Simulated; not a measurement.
# Single-point calculation of NiSi

System: NiSi (4 atoms in the cell).
Method: DFT PBE, scalar-relativistic, plane waves, PAW, spin-polarised.

The structure derives from an entry of the Crystallography Open Database. Figures and captions count atoms from 1; the log counts them from 0 in places.

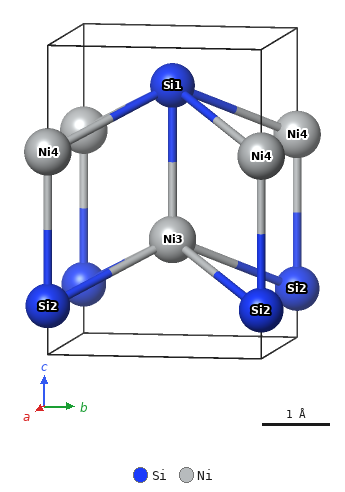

Figure 1. The structure as given in the input (ball-and-stick view of the cell of the calculation, seen slightly off an axis; atoms are numbered from 1 in the order of the input).

Input
```yaml
crystal:
  lattice:
    - [3.0266196193, 0.0, 0.0]
    - [0.0, 3.2734995883, 0.0]
    - [0.0, 0.0, 4.697759409]
  atoms:
    - { symbol: Si, position: [0.5, 0.5, 0.8423] }
    - { symbol: Si, position: [0.0, 0.0, 0.1577] }
    - { symbol: Ni, position: [0.5, 0.5, 0.34422], spin: 0.8 }
    - { symbol: Ni, position: [0.0, 0.0, 0.65578], spin: 0.8 }
basis:
  ecutwfc: 420
  ecutrho_ratio: 4
kpoints:
  mp_grid: { grid: [12, 10, 8] }
hamiltonian:
  xc: pbe
scf:
  occupations: { method: gaussian, width: 0.05 }
output:
  forces: true
  stress: true
  eigenvalues: true
  populations: true
magnetization:
  spin_polarized: true
```

Run on 4 threads of Arm Neoverse V1, 24 GiB of memory available, shared host.

Command:
```bash
dft run input.yaml --threads 4 --pin off --max-ram 9216MiB --backend cpu --events-out ev --progress --plain --runs-dir out
```

The program's output
```
Engine: dft, aarch64-unknown-linux-gnu
Pseudopotentials: kind: paw
Pseudopotential: Si, paw, valence charge 4, recommended cutoff 420 eV (normal), Si.paw
Pseudopotential: Ni, paw, valence charge 18, recommended cutoff 420 eV (normal), Ni.paw
Functional definition: PBE
  parameter kappa = 0.804
  parameter beta = 0.06672455060314922
  exchange = pbe_x(kappa = kappa, mu = beta*pi^2/3)
  correlation = pbe_c(beta = beta)
Crystal: 4 atoms, lattice volume = 46.544 Å³
Basis set: ecut = 420 eV, 915 PW (Γ), exchange–correlation on 48×48×64 points (8 copies of the dense FFT grid, shifted against one another)
Bands: 28, of which v1, the nominal top of the filled ones, is band 22 counted from 1 (21 counted from 0)
Symmetry: 8 space group operations
Space group: Pmmn (ITA 59), of the structure as read, at distance tolerance 3.6e-5 Å
Magnetic group: BNS 59.405 (UNI 503), of the structure as read, at distance tolerance 3.6e-5 Å
k-points: 210 of 960
Non-local potential: Si, projectors of the file, l = 0: 2, l = 1: 2, l = 2: 2
Non-local potential: Ni, projectors of the file, l = 0: 3, l = 1: 2, l = 2: 3, l = 3: 1
PAW form: soft (Blöchl's): semilocal exchange-correlation on the pseudo side does not see the compensation charge
PAW one-centre angular grid: Si, 110 points (default); XC on 64 Gauss nodes
PAW one-centre angular grid: Ni, 590 points (default); XC on 64 Gauss nodes
Initial density: superposition of atomic densities (chi_scale 0.1, normalization cell)
Starting moments: Σ|m| = 1.6 μB on 2 of 4 sites
Initial wavefunctions: pseudopotential atomic-orbital guess
Functional: x = pbe(κ = 0.804, μ = 0.2195149727645171), c = pbe(β = 0.06672455060314922)
iter 1 solved again at ethr=2.79e-3 eV; its pass at ethr=3.10e-3 eV (dr2=1.23e0 eV) is discarded
SCF iter   1: F=—  HF=-12950.288277 eV  |F-HF|=—  |Δ(HF+E_count)|=         —  Δρ=9.87e-2 (↑9.87e-2 ↓5.05e-2)  dr2=1.24e0  dr2_m=2.11e0  M=0.065 μB ∫|m|=0.211 μB  β_m=0.30  ethr=2.79e-3  ⟨swp⟩=1.0  Hψ=60680  notcnv=0
Mixer restart at iter 1: flushing history
preconditioner: auto → Kerker (q_TF=auto, 2.703 Å⁻¹)  [metal: Δε(μ)=0.005 eV  Ē_g=7.628 eV  σ=0.050 eV  W_gap=0.06  n_scr=16 (ndim 8)  ℏωp=28.8 eV  f_vac=0.000  D(μ)=1.05/eV (n_scr^D=4)]
spin=Collinear: Kerker preconditioning applied to the charge; magnetization (m = ρ↑ − ρ↓) channel mixes plain (no charge-response kernel on spin).
SCF iter   2: F=—  HF=-12950.082154 eV  |F-HF|=—  |Δ(HF+E_count)|=   2.06e-1  Δρ=6.93e-2 (↑3.76e-2 ↓6.93e-2)  dr2=7.65e-1  dr2_m=1.10e0  M=0.064 μB ∫|m|=0.167 μB  β_m=0.46  ethr=2.79e-3  ⟨swp⟩=2.0  Hψ=18211  notcnv=0  defer=2
SCF iter   3: F=—  HF=-12951.760460 eV  |F-HF|=—  |Δ(HF+E_count)|=    1.68e0  Δρ=4.15e-2 (↑2.33e-2 ↓4.15e-2)  dr2=4.64e-1  dr2_m=3.97e-1  M=0.037 μB ∫|m|=0.107 μB  β_m=0.73  ethr=1.74e-3  ⟨swp⟩=2.3  Hψ=20945  notcnv=0  defer=619
SCF iter   4: F=—  HF=-12952.991393 eV  |F-HF|=—  |Δ(HF+E_count)|=    1.23e0  Δρ=2.31e-2 (↑2.04e-2 ↓2.31e-2)  dr2=8.29e-1  dr2_m=8.24e-4  M=0.001 μB ∫|m|=0.014 μB  β_m=0.73  ethr=1.06e-3  ⟨swp⟩=2.5  Hψ=19752  notcnv=0  defer=619
SCF iter   5: F=—  HF=-12952.860473 eV  |F-HF|=—  |Δ(HF+E_count)|=   1.31e-1  Δρ=6.76e-3 (↑5.97e-3 ↓6.76e-3)  dr2=3.62e-2  dr2_m=8.72e-5  M=-0.001 μB ∫|m|=0.001 μB  β_m=0.86  ethr=1.06e-3  ⟨swp⟩=2.5  Hψ=20651  notcnv=0  defer=622
SCF iter   6: F=—  HF=-12952.872759 eV  |F-HF|=—  |Δ(HF+E_count)|=   1.23e-2  Δρ=1.70e-3 (↑7.30e-4 ↓1.70e-3)  dr2=2.95e-3  dr2_m=1.23e-4  M=0.001 μB ∫|m|=0.003 μB  β_m=0.85  ethr=8.22e-5  ⟨swp⟩=2.0  Hψ=18604  notcnv=0  defer=622
SCF iter   7: F=—  HF=-12952.872145 eV  |F-HF|=—  |Δ(HF+E_count)|=   6.14e-4  Δρ=3.25e-4 (↑3.25e-4 ↓1.44e-4)  dr2=6.98e-5  dr2_m=5.91e-6  M=0.000 μB ∫|m|=0.001 μB  β_m=0.92  ethr=6.71e-6  ⟨swp⟩=2.3  Hψ=16580  notcnv=0  defer=622
SCF iter   8: F=—  HF=-12952.872192 eV  |F-HF|=—  |Δ(HF+E_count)|=   4.71e-5  Δρ=1.29e-4 (↑1.29e-4 ↓7.52e-5)  dr2=1.37e-5  dr2_m=4.30e-7  M=0.000 μB ∫|m|=0.000 μB  β_m=0.96  ethr=1.59e-7  ⟨swp⟩=2.1  Hψ=16939  notcnv=0  defer=622
SCF iter   9: F=—  HF=-12952.872195 eV  |F-HF|=—  |Δ(HF+E_count)|=   2.30e-6  Δρ=1.57e-5 (↑9.05e-6 ↓1.57e-5)  dr2=3.42e-7  dr2_m=8.48e-9  M=0.000 μB ∫|m|=0.000 μB  β_m=0.96  ethr=3.11e-8  ⟨swp⟩=2.0  Hψ=16360  notcnv=0  defer=622
SCF iter  10: F=—  HF=-12952.872195 eV  |F-HF|=—  |Δ(HF+E_count)|=   4.02e-8  Δρ=1.16e-5 (↑1.08e-5 ↓1.16e-5)  dr2=2.06e-7  dr2_m=8.68e-11  M=0.000 μB ∫|m|=0.000 μB  β_m=0.98  ethr=7.77e-10  ⟨swp⟩=2.2  Hψ=16500  notcnv=0  defer=622
SCF iter  11: F=—  HF=-12952.872195 eV  |F-HF|=—  |Δ(HF+E_count)|=   1.50e-8  Δρ=5.30e-6 (↑5.30e-6 ↓5.19e-6)  dr2=3.94e-8  dr2_m=1.89e-12  M=-0.000 μB ∫|m|=0.000 μB  β_m=0.78  ethr=4.67e-10  ⟨swp⟩=1.0  Hψ=11760  notcnv=0  defer=622
SCF iter  12: F=-12952.872195 eV  HF=-12952.872195 eV  |F-HF|=3.16e-9  |Δ(HF+E_count)|=   3.90e-9  Δρ=1.47e-6 (↑1.46e-6 ↓1.47e-6)  dr2=3.35e-9  dr2_m=1.52e-13  M=0.000 μB ∫|m|=0.000 μB  ethr=8.95e-11  ⟨swp⟩=7.1  Hψ=48302  notcnv=0
SCF 1 converged in 12 iterations: F = -12952.872195 eV  dr2 = 3.35e-9
  greatest PAW one-centre occupation: 1.001 electrons in one spin orbital (limit 2), on the Ni atom at site 3 (counted from 0), in its partial waves of l = 1
```

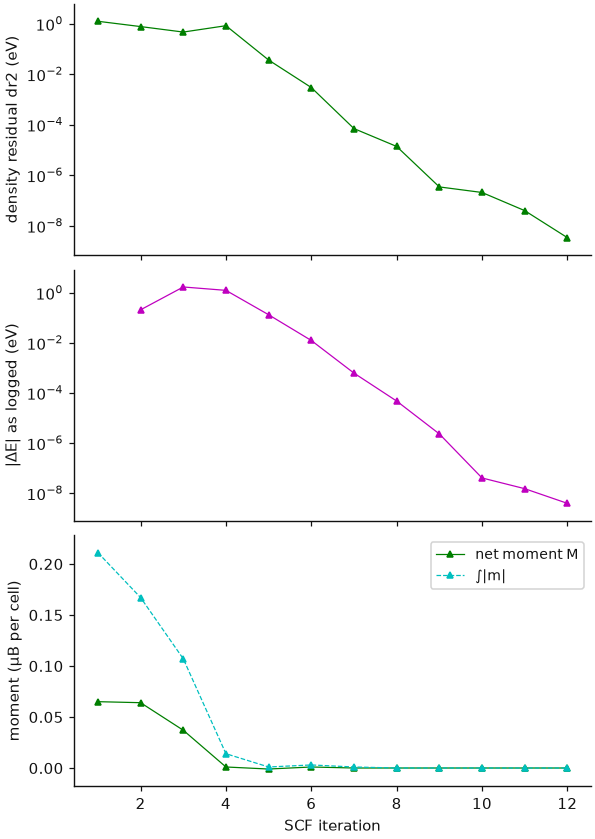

Figure 2. Convergence of the self-consistent field: density residual dr2, size of the energy change and magnetic moment against the SCF iteration. The residual falls almost steadily, with no more than small rises. The net moment stays at 0.0 μB per cell, and ∫|m| falls to zero.

```
WARN: the starting moments were not kept: the SCF closed with an absolute magnetisation of 6.7e-7 μB, where they sum to 1.6 μB in size (2 sites). That is at most 0.1 of that sum. Measured as dr2_m measures the in/out step, that magnetisation stands 1.4e-13 eV from none, at or under the dr2_threshold of 1.0e-7 eV: it is no larger than a step whose dr2_m would equal this threshold. The system may hold no moment; this SCF shows only that its start led to no more than that. To try another start: raise the starting moments (crystal.atoms[].spin, magnetization.per_species, magnetization.initial_magnetization, or on a non-collinear deck that types none of these the spinor_matrix: blocks that start its atoms; where the total moment is fixed, keep their sum and leave initial_magnetization as it is; typed ones take the place of any that the run laid by itself, positive ones on a crystal's lanthanoids without a Hubbard term where scf.initial_density.shell_occupations: [] is typed) or, if the notice of its spin-set hold's release reads "site moments contracting" or "site moments show no strong build", lengthen the hold (scf.mixing.spin_hold: { on: { confirm: 4 } }). Each may lead to a state that holds a moment. A second SCF, from the converged charge density, with the starting moments and any scf.initial_density.shell_occupations laid on it anew, would have followed, and was not run: the deck does not ask for one (magnetization.retry_lost_moments is false, the default). To let it run, set magnetization.retry_lost_moments: true and run the deck again, where that key's refused combinations let it; where memory then withholds it, that run's warning says so.
SCF converged after 12 iterations
Magnetization: 0.0000 μB (22.0000 up, 22.0000 down)
Absolute magnetization: 0.0000 μB (∫|ρ↑−ρ↓|, with the PAW one-centre terms)
Spin contamination: 0.0000 ħ² per cell (⟨S²⟩ above its minimum at these occupations)
Per-site moments (μB) at R_I (Å): [(3.455396555992342e-8, 0.9651922526543221), (3.455396582400675e-8, 0.9651922526543221), (-1.176400200942791e-7, 0.9651922526543221), (-1.1764002032849599e-7, 0.9651922526543221)]
Free energy (F): -12952.872195 eV
Harris-Foulkes:  -12952.872195 eV  (|F-HF|=3.16e-9)
Internal energy: -12952.870491 eV  (E = F + TS)
E sigma→0 (E₀):  -12952.871343 eV
Entropy (-TS):   -0.001704 eV (-0.426 meV/atom)
Fermi energy:    15.725622 eV
--- Per-component energies (eV) ---
  E_band       = -612.295589
  E_kinetic    = 656.858910
  E_local      = -8953.542866  (includes V_loc(G=0)·N_el)
  E_nonlocal   = 1321.302872
  E_hartree    = 3870.905269
  E_xc         = -284.839193
  E_vxc        = -318.847340  (∫ρ·V_xc dr)
  E_paw        = -4287.018423  (= ΣΔE_a)
  E_vpaw       = -1059.886043  (= ΣTr[D̂ρ^β])
  E_aug_tail   = 0.001156  (compensation charges beyond the density's cutoff)
  E_ewald      = -5276.538216
  E_smearing   = -0.001704  (= −TS)
  E_closure    = 0.000000  (closes the sum)
  Σ components = -12952.872195   (vs F -12952.872195, Δ=0.00e0)
--- Forces (eV/Å), atoms counted from 1 ---
  atom   1  Si     0.00000000     0.00000000     0.09451210
  atom   2  Si     0.00000000     0.00000000    -0.09451210
  atom   3  Ni     0.00000000     0.00000000    -0.12996221
  atom   4  Ni     0.00000000     0.00000000     0.12996221
  max |Σ_I F_I| component: 0.00e0 eV/Å
--- Stress (GPa, compression-positive) ---
        0.189488       0.000000       0.000000
        0.000000       1.365591       0.000000
        0.000000       0.000000       1.567040
  P = ⅓ Tr σ = 1.0407 GPa (10.407 kbar)
--- Band table (eV; the first three rows and the last of 420) ---
  k-point 0 ↑: bands = ["-88.2216", "-88.2129", "-48.7414", "-48.7156", "-48.6182", "-48.5830", "-48.5537", "-48.5250", "1.8767", "7.6116", "9.2451", "11.5870", "12.1998", "12.7497", "12.8982", "13.0322", "13.1396", "13.1556", "13.4161", "13.7826", "13.7919", "14.6340", "16.4665", "18.6688", "20.8035", "21.0563", "22.4937", "23.3928"]
  k-point 1 ↑: bands = ["-88.2216", "-88.2129", "-48.7413", "-48.7157", "-48.6182", "-48.5830", "-48.5537", "-48.5250", "1.9615", "7.0838", "9.5790", "11.6186", "12.1713", "12.7509", "12.9043", "13.0640", "13.0827", "13.1215", "13.3577", "13.7758", "14.1115", "14.8861", "16.6491", "18.6070", "20.5220", "20.7760", "22.0620", "22.8590"]
  k-point 2 ↑: bands = ["-88.2216", "-88.2129", "-48.7412", "-48.7159", "-48.6181", "-48.5831", "-48.5537", "-48.5250", "2.1983", "6.1723", "10.0099", "11.6976", "12.0980", "12.7552", "12.9195", "12.9199", "13.0113", "13.1139", "13.2296", "13.7591", "15.1599", "15.4958", "17.1389", "18.4584", "19.4918", "20.7130", "21.1566", "21.8845"]
  k-point 209 ↓: bands = ["-88.2165", "-88.2165", "-48.7274", "-48.7274", "-48.6110", "-48.6110", "-48.5440", "-48.5440", "8.4036", "8.4036", "9.0746", "9.0746", "10.8382", "10.8382", "12.1094", "12.1094", "12.9986", "12.9986", "13.7309", "13.7309", "14.1537", "14.1537", "15.3653", "15.3653", "16.6709", "16.6709", "23.9274", "23.9274"]
--- Löwdin populations: 4 sites ---
  site symbol       q [e]    m [muB]
     0     Si      4.2358     0.0000
     1     Si      4.2358     0.0000
     2     Ni     17.5092    -0.0000
     3     Ni     17.5092    -0.0000
  spilling = 0.011590 (of n_electrons = 44.000000)
```

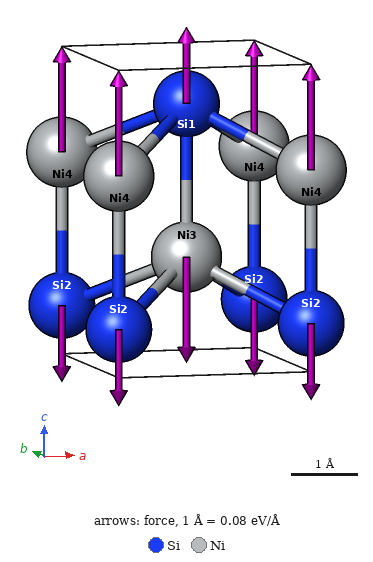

Figure 3. Forces on the atoms as pink arrows (ball-and-stick view of the cell of the calculation, seen slightly off an axis; atoms are numbered from 1 in the order of the input). The largest act on Ni3, Ni4 (0.13 eV/Å); Si1, Si2 (0.09 eV/Å). The geometry is not a stationary point of this energy.

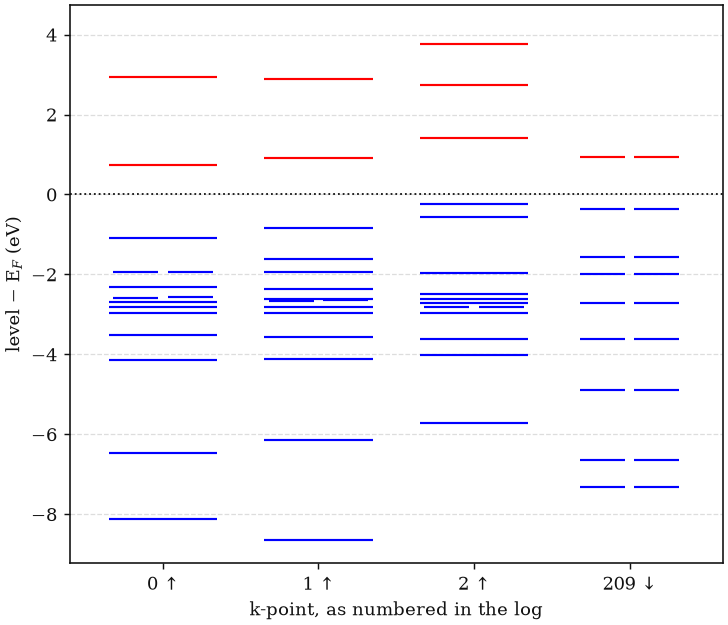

Figure 4. Kohn–Sham levels near the Fermi level (dotted) at the few k-points that the log prints; levels within 0.02 eV of each other stand side by side. The system is metallic on the full mesh.

Key numbers

```csv
quantity,value
outcome,converged
space group (tolerance 0.01 Å),Pmmn (59)
electrons treated,44
free energy,−12952.8722 eV
Fermi energy,15.726 eV
gap on the k-point mesh,none (metallic)
net moment of the cell,0.00 μB
integrated absolute moment,0.00 μB
pressure,1.04 GPa
largest force (length of the vector),0.130 eV/Å
wall time,14 s (CPU time 54 s)
peak memory,0.67 GiB
```

Notes

Warnings of the run: some starting moments were not kept.
